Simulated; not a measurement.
# Geometry relaxation, with input and output: LuP$_{5}$ (part 1 of 2)

System: LuP$_{5}$ (12 atoms in the cell).
Method: DFT r2SCAN, scalar-relativistic, plane waves, PAW, no spin polarisation.

The structure derives from a Materials Project entry. Figures and captions count atoms from 1; the log counts them from 0 in places.

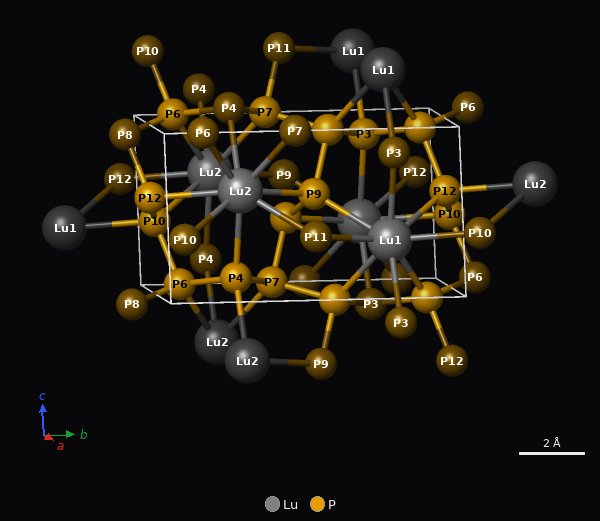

Figure 1. The structure as given in the input (ball-and-stick view of the cell of the calculation, seen slightly off an axis; neighbours outside the cell are drawn fainter; atoms are numbered from 1 in the order of the input).

### The input
```yaml
crystal:
  lattice:
    - [4.9044468164, 0.0, 0.0055810781]
    - [0.0, 9.3244278695, 0.0]
    - [-1.1378863881, 0.0, 5.1750772743]
  atoms:
    - { symbol: Lu, position: [1.0005010817, 0.75, 0.3459370084] }
    - { symbol: Lu, position: [-0.0005010817, 0.25, 0.6540629916] }
    - { symbol: P, position: [0.2676883959, 0.75, 0.8876307041] }
    - { symbol: P, position: [0.7323116041, 0.25, 0.1123692959] }
    - { symbol: P, position: [0.6168460693, 0.5938748286, 0.9571222465] }
    - { symbol: P, position: [0.3831539307, 0.0938748286, 0.0428777535] }
    - { symbol: P, position: [0.3831539307, 0.4061251714, 0.0428777535] }
    - { symbol: P, position: [0.6168460693, 0.9061251714, 0.9571222465] }
    - { symbol: P, position: [0.7185828763, 0.5276364337, 0.5938149524] }
    - { symbol: P, position: [0.2814171237, 0.0276364337, 0.4061850476] }
    - { symbol: P, position: [0.2814171237, 0.4723635663, 0.4061850476] }
    - { symbol: P, position: [0.7185828763, 0.9723635663, 0.5938149524] }
basis:
  ecutwfc: 500
  ecutrho_ratio: 4
kpoints:
  mp_grid: { grid: [6, 4, 6] }
hamiltonian:
  xc: r2scan
scf:
  occupations: { method: gaussian, width: 0.05 }
output:
  forces: true
  stress: true
  eigenvalues: true
relax:
  f_tol: 0.02
  max_steps: 40
  cell: { stress_tol: 0.2, fix: [volume] }
```

Run on 4 threads of AMD EPYC (Zen 5), 64 GiB of memory available, shared host.

Run as:
```bash
dft run input.yaml --threads 4 --pin off --max-ram 8192MiB --backend cpu --events-out ev --progress --plain --runs-dir out
```

### The program's output
```
Engine: dft, x86_64-unknown-linux-gnu
Pseudopotentials: kind: paw
Pseudopotential: Lu, paw, valence charge 25, recommended cutoff 500 eV (meta_gga), Lu.paw
Pseudopotential: P, paw, valence charge 5, recommended cutoff 500 eV (meta_gga), P.paw
Functional definition: r2SCAN
  parameter k0 = 0.174
  parameter k1 = 0.065
  parameter a1 = 4.9479
  exchange = r2scan_x(k0 = k0, k1 = k1, a1 = a1)
  correlation = r2scan_c
Crystal: 12 atoms, lattice volume = 236.722 Å³
Basis set: ecut = 500 eV, 6033 PW (Γ), exchange–correlation on 144×288×160 points (64 copies of the dense FFT grid, shifted against one another)
Bands: 62, of which v1, the nominal top of the filled ones, is band 50 counted from 1 (49 counted from 0)
Symmetry: 4 space group operations
Space group: P21/m (ITA 11), of the structure as read, at distance tolerance 6.2e-5 Å
k-points: 60 of 144
Non-local potential: Lu, projectors of the file, l = 0: 3, l = 1: 2, l = 2: 2, l = 3: 3
Non-local potential: P, projectors of the file, l = 0: 2, l = 1: 2, l = 2: 2
PAW form: soft (Blöchl's): semilocal exchange-correlation on the pseudo side does not see the compensation charge
PAW frozen core: Lu, regenerated for the run's functional (the file was generated under x = pbe(κ = 0.804, μ = 0.2195149727645171), c = pbe(β = 0.06672455060314922))
PAW frozen core: P, regenerated for the run's functional (the file was generated under x = pbe(κ = 0.804, μ = 0.2195149727645171), c = pbe(β = 0.06672455060314922))
PAW one-centre angular grid: Lu, 974 points (default); XC on 160 Gauss nodes
PAW one-centre angular grid: P, 302 points (default); XC on 160 Gauss nodes
Initial density: superposition of atomic densities (neutral atoms: chi_scale 0, normalization atom), corrected by the library's trained network
Initial wavefunctions: pseudopotential atomic-orbital guess
Functional: x = r2scan, c = r2scan; τ floored in thin density (d = 2e-4 eV/Å³)
SCF iter   1: F=—  HF=-37086.180991 eV  |F-HF|=—  |Δ(HF+E_count)|=         —  Δρ=6.80e-3  dr2=1.25e-1  dr2_τ=1.10e-1  ethr=1.77e-3  ⟨swp⟩=8.9  Hψ=18932  notcnv=0  defer=49
preconditioner: auto → Resta (q_TF=auto, 2.363 Å⁻¹)  ε∞=7.4  [insulator: Δε(μ)=0.420 eV  Ē_g=8.758 eV  σ=0.050 eV  W_gap=1.00  n_scr=46 (ndim 8)  ℏωp=22.1 eV  f_vac=0.000  D(μ)=0.00/eV (n_scr^D=0)  ε∞_Penn≈7.4]
SCF iter   2: F=—  HF=-37086.299021 eV  |F-HF|=—  |Δ(HF+E_count)|=   1.18e-1  Δρ=4.67e-3  dr2=3.05e-2  dr2_τ=6.58e-3  ethr=1.25e-4  ⟨swp⟩=3.2  Hψ=8000  notcnv=0  defer=390
SCF iter   3: F=—  HF=-37086.275881 eV  |F-HF|=—  |Δ(HF+E_count)|=   2.31e-2  Δρ=2.74e-3  dr2=1.22e-2  dr2_τ=4.24e-4  ethr=3.05e-5  ⟨swp⟩=2.1  Hψ=7657  notcnv=0  defer=391
SCF iter   4: F=—  HF=-37086.277360 eV  |F-HF|=—  |Δ(HF+E_count)|=   1.48e-3  Δρ=6.68e-4  dr2=8.78e-4  dr2_τ=7.78e-5  ethr=1.22e-5  ⟨swp⟩=2.0  Hψ=6328  notcnv=0  defer=391
SCF iter   5: F=—  HF=-37086.277535 eV  |F-HF|=—  |Δ(HF+E_count)|=   1.75e-4  Δρ=1.52e-4  dr2=5.99e-5  dr2_τ=4.03e-6  ethr=8.78e-7  ⟨swp⟩=2.2  Hψ=5627  notcnv=0  defer=391
SCF iter   6: F=—  HF=-37086.277618 eV  |F-HF|=—  |Δ(HF+E_count)|=   8.23e-5  Δρ=4.21e-5  dr2=5.09e-6  dr2_τ=1.98e-7  ethr=5.99e-8  ⟨swp⟩=2.0  Hψ=6329  notcnv=0  defer=391
SCF iter   7: F=—  HF=-37086.277618 eV  |F-HF|=—  |Δ(HF+E_count)|=   4.74e-7  Δρ=8.66e-6  dr2=3.71e-7  dr2_τ=6.99e-8  ethr=5.09e-9  ⟨swp⟩=3.0  Hψ=7052  notcnv=0  defer=391
SCF iter   8: F=—  HF=-37086.277618 eV  |F-HF|=—  |Δ(HF+E_count)|=   9.11e-8  Δρ=3.45e-6  dr2=3.76e-8  dr2_τ=4.54e-9  ethr=1.00e-10  ⟨swp⟩=14.6  Hψ=20913  notcnv=0
SCF iter   9: F=-37086.277618 eV  HF=-37086.277618 eV  |F-HF|=7.49e-10  |Δ(HF+E_count)|=   2.18e-9  Δρ=1.10e-6  dr2=2.99e-9  dr2_τ=3.16e-10  ethr=3.76e-11  ⟨swp⟩=4.5  Hψ=12094  notcnv=0
SCF 1 converged in 9 iterations: F = -37086.277618 eV  dr2 = 2.99e-9
  greatest PAW one-centre occupation: 0.996 electrons in one spin orbital (limit 2), on the Lu atom at site 1 (counted from 0), in its partial waves of l = 0
relax step   1: F+E_penalty+E_count = -37086.27761829 eV  Δ(F+E_penalty+E_count) = +0.000e0 eV  max|allowed force component| = 3.396e-1 eV/Å  Δτ_max = 0.0000 Å  P = -0.982 GPa  Ω = 236.722 Å³  fix = [volume]  reactions: volume -0.982 GPa  (9 SCF iters, dr2 threshold 1.00e-7 eV, accepted)
Basis set: ecut = 500 eV, 6013 PW (Γ), exchange–correlation on 144×288×160 points (64 copies of the dense FFT grid, shifted against one another)
Initial density: handed on by an earlier stage of this run
Initial wavefunctions: those handed on with the density
iter 1 solved again at ethr=7.68e-6 eV; its pass at ethr=3.10e-3 eV (dr2=7.68e-3 eV) is discarded
SCF iter   1: F=—  HF=-37086.278081 eV  |F-HF|=—  |Δ(HF+E_count)|=         —  Δρ=1.74e-3  dr2=7.28e-3  dr2_τ=3.23e-2  ethr=7.68e-6  ⟨swp⟩=3.1  Hψ=19867  notcnv=0  defer=1
preconditioner: auto → Resta (q_TF=auto, 2.363 Å⁻¹)  ε∞=7.6  [insulator: Δε(μ)=0.370 eV  Ē_g=8.603 eV  σ=0.050 eV  W_gap=1.00  n_scr=42 (ndim 8)  ℏωp=22.1 eV  f_vac=0.001  D(μ)=0.00/eV (n_scr^D=0)  ε∞_Penn≈7.6]
SCF iter   2: F=—  HF=-37086.295740 eV  |F-HF|=—  |Δ(HF+E_count)|=   1.77e-2  Δρ=9.73e-4  dr2=1.84e-3  dr2_τ=6.74e-5  ethr=7.28e-6  ⟨swp⟩=2.0  Hψ=7421  notcnv=0
SCF iter   3: F=—  HF=-37086.295847 eV  |F-HF|=—  |Δ(HF+E_count)|=   1.07e-4  Δρ=2.38e-4  dr2=9.86e-5  dr2_τ=4.40e-6  ethr=1.84e-6  ⟨swp⟩=2.0  Hψ=6492  notcnv=0
SCF iter   4: F=—  HF=-37086.295978 eV  |F-HF|=—  |Δ(HF+E_count)|=   1.31e-4  Δρ=1.86e-4  dr2=6.14e-5  dr2_τ=7.07e-6  ethr=9.86e-8  ⟨swp⟩=3.0  Hψ=7822  notcnv=0
SCF iter   5: F=—  HF=-37086.295910 eV  |F-HF|=—  |Δ(HF+E_count)|=   6.82e-5  Δρ=3.33e-5  dr2=3.66e-6  dr2_τ=2.59e-7  ethr=6.14e-8  ⟨swp⟩=2.3  Hψ=6841  notcnv=0
SCF iter   6: F=-37086.295911 eV  HF=-37086.295911 eV  |F-HF|=9.74e-8  |Δ(HF+E_count)|=   7.22e-7  Δρ=1.52e-5  dr2=6.62e-7  dr2_τ=1.55e-8  ethr=1.20e-9  ⟨swp⟩=9.9  Hψ=20329  notcnv=0
SCF 2 converged in 6 iterations: F = -37086.295911 eV  dr2 = 6.62e-7
relax step   2: F+E_penalty+E_count = -37086.29591094 eV  Δ(F+E_penalty+E_count) = -1.829e-2 eV  max|allowed force component| = 1.215e-1 eV/Å  Δτ_max = 0.0213 Å  P = -0.450 GPa  Ω = 236.722 Å³  energy of the carried Pulay correction = -2.390e-17 eV  fix = [volume]  reactions: volume -0.450 GPa  (6 SCF iters, dr2 threshold 1.20e-6 eV, accepted)
Basis set: ecut = 500 eV, 6011 PW (Γ), exchange–correlation on 144×288×160 points (64 copies of the dense FFT grid, shifted against one another)
iter 1 solved again at ethr=1.41e-6 eV; its pass at ethr=3.10e-3 eV (dr2=1.41e-3 eV) is discarded
SCF iter   1: F=—  HF=-37086.296769 eV  |F-HF|=—  |Δ(HF+E_count)|=         —  Δρ=7.42e-4  dr2=1.37e-3  dr2_τ=5.42e-3  ethr=1.41e-6  ⟨swp⟩=3.1  Hψ=19512  notcnv=0
preconditioner: auto → Resta (q_TF=auto, 2.363 Å⁻¹)  ε∞=7.6  [insulator: Δε(μ)=0.363 eV  Ē_g=8.619 eV  σ=0.050 eV  W_gap=1.00  n_scr=46 (ndim 8)  ℏωp=22.1 eV  f_vac=0.000  D(μ)=0.00/eV (n_scr^D=0)  ε∞_Penn≈7.6]
SCF iter   2: F=—  HF=-37086.299768 eV  |F-HF|=—  |Δ(HF+E_count)|=   3.00e-3  Δρ=4.07e-4  dr2=3.23e-4  dr2_τ=9.35e-6  ethr=1.37e-6  ⟨swp⟩=2.0  Hψ=6720  notcnv=0
SCF iter   3: F=—  HF=-37086.299828 eV  |F-HF|=—  |Δ(HF+E_count)|=   5.93e-5  Δρ=9.84e-5  dr2=1.55e-5  dr2_τ=6.46e-7  ethr=3.23e-7  ⟨swp⟩=2.3  Hψ=6519  notcnv=0
SCF iter   4: F=-37086.299834 eV  HF=-37086.299834 eV  |F-HF|=3.68e-8  |Δ(HF+E_count)|=   6.09e-6  Δρ=1.83e-5  dr2=9.02e-7  dr2_τ=1.01e-7  ethr=9.23e-10  ⟨swp⟩=8.5  Hψ=23709  notcnv=0
SCF 3 converged in 4 iterations: F = -37086.299834 eV  dr2 = 9.02e-7
relax step   3: F+E_penalty+E_count = -37086.29983367 eV  Δ(F+E_penalty+E_count) = -3.923e-3 eV  max|allowed force component| = 1.883e-2 eV/Å  Δτ_max = 0.0079 Å  P = -0.271 GPa  Ω = 236.722 Å³  energy of the carried Pulay correction = -2.390e-17 eV  fix = [volume]  reactions: volume -0.271 GPa  (4 SCF iters, dr2 threshold 9.23e-7 eV, accepted)
Initial wavefunctions: pseudopotential atomic-orbital guess (no wavefunctions were taken with the density)
iter 1 solved again at ethr=1.41e-6 eV; its pass at ethr=3.10e-3 eV (dr2=1.41e-3 eV) is discarded
SCF iter   1: F=—  HF=-37086.299765 eV  |F-HF|=—  |Δ(HF+E_count)|=         —  Δρ=1.90e-5  dr2=9.17e-7  dr2_τ=1.10e-7  ethr=1.41e-6  ⟨swp⟩=3.9  Hψ=30158  notcnv=0
eigensolver tolerance schedule: the retry pair's looser diagonalisation over-reported the residual by 1532.29 of it (diagonalisation noise at 2.29 of the residual, at the tolerance the schedule requests for it); recorded, not acted on — ethr = c·dr2/N_el stays at c = 1.0e-1
preconditioner: auto → Resta (q_TF=auto, 2.363 Å⁻¹)  ε∞=7.6  [insulator: Δε(μ)=0.365 eV  Ē_g=8.620 eV  σ=0.050 eV  W_gap=1.00  n_scr=46 (ndim 8)  ℏωp=22.1 eV  f_vac=0.000  D(μ)=0.00/eV (n_scr^D=0)  ε∞_Penn≈7.6]
SCF iter   2: F=—  HF=-37086.299822 eV  |F-HF|=—  |Δ(HF+E_count)|=   5.73e-5  Δρ=1.25e-5  dr2=4.11e-7  dr2_τ=2.03e-8  ethr=9.17e-10  ⟨swp⟩=3.8  Hψ=9180  notcnv=0
SCF iter   3: F=—  HF=-37086.299822 eV  |F-HF|=—  |Δ(HF+E_count)|=   1.07e-7  Δρ=7.47e-6  dr2=1.72e-7  dr2_τ=4.80e-9  ethr=4.11e-10  ⟨swp⟩=2.0  Hψ=5829  notcnv=0
SCF iter   4: F=—  HF=-37086.299822 eV  |F-HF|=—  |Δ(HF+E_count)|=   1.91e-8  Δρ=2.16e-6  dr2=1.33e-8  dr2_τ=1.45e-9  ethr=1.72e-10  ⟨swp⟩=2.0  Hψ=6720  notcnv=0
SCF iter   5: F=—  HF=-37086.299822 eV  |F-HF|=—  |Δ(HF+E_count)|=   4.57e-9  Δρ=7.87e-7  dr2=2.59e-9  dr2_τ=1.00e-10  ethr=1.33e-11  ⟨swp⟩=2.0  Hψ=6600  notcnv=0
SCF iter   6: F=-37086.299822 eV  HF=-37086.299822 eV  |F-HF|=4.37e-11  |Δ(HF+E_count)|=  3.93e-10  Δρ=3.12e-7  dr2=1.50e-10  dr2_τ=1.36e-11  ethr=1.92e-12  ⟨swp⟩=7.5  Hψ=16436  notcnv=0
SCF 4 converged in 6 iterations: F = -37086.299822 eV  dr2 = 1.50e-10
relax step   4: F+E_penalty+E_count = -37086.29982242 eV  Δ(F+E_penalty+E_count) = +1.125e-5 eV  max|allowed force component| = 1.880e-2 eV/Å  Δτ_max = 0.0000 Å  P = -0.271 GPa  Ω = 236.722 Å³  fix = [volume]  reactions: volume -0.271 GPa  stress off target by 1.20e-1 GPa on what of the cell is left free  SCF on the basis re-selected at this cell (its energy is not comparable with the rows above)  (6 SCF iters)
```

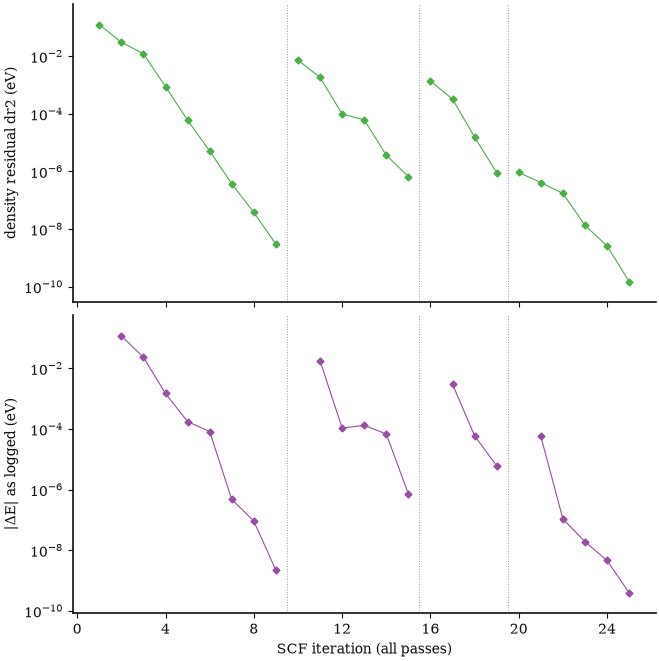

Figure 2. Convergence of the self-consistent field: density residual dr2 and size of the energy change against the SCF iteration. The dotted lines part the SCF passes of the relaxation: geometry steps, rejected trials and re-solves on a re-selected basis. The passes take 9, 6, 4 and 6 iterations.

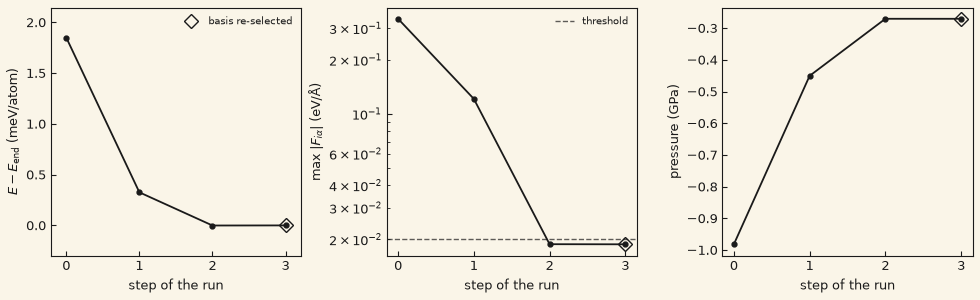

Figure 3. Progress of the relaxation, step by step (the first geometry is step 0 here and step 1 in the log).

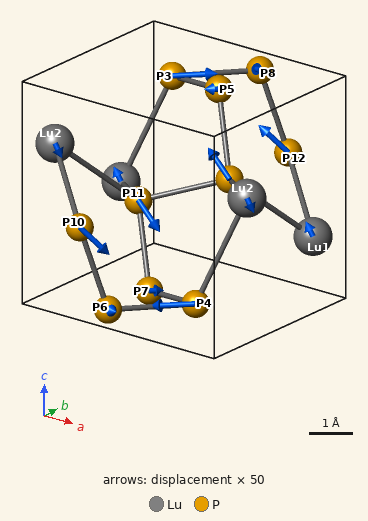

Figure 4. The starting structure with the displacements (without the part carried along by the change of the cell) as blue arrows, magnified 50 times (ball-and-stick view of the cell of the calculation, seen slightly off an axis). The largest moves relative to the cell, 0.023 Å, are those of P3 and P4. By element the largest moves are P 0.023 Å, Lu 0.008 Å. The drawn cell changes at constant volume: a 4.904 → 4.916 Å (+0.2 %), b 9.324 → 9.310 Å (−0.2 %), c 5.299 → 5.298 Å (0.0 %), β 102.3° → 102.5°. Among the contacts that change: Lu1–P3 2.996 → 3.016 Å, P3–P5 2.218 → 2.200 Å, P5–P9 2.179 → 2.163 Å, P5–P7 2.193 → 2.179 Å. The space group stays P2_1/m (No. 11). The energy falls by 1.9 meV per atom in 2 geometry steps. Largest force component: 0.34 eV/Å at the start, 0.019 eV/Å at the end. The pressure goes from −0.98 to −0.27 GPa. A last SCF at the same geometry on a re-selected plane-wave basis shifts the energy by +0.0 meV per atom. (Atoms are counted from 1 in the order of the input.)

Cost: the r2SCAN fixed-volume relaxation behind this (12 atoms in its input) took 41 s of wall time on 4 threads of AMD EPYC 9R45 (Zen 5). The machine was shared, so the time is rough. The program was a development build.
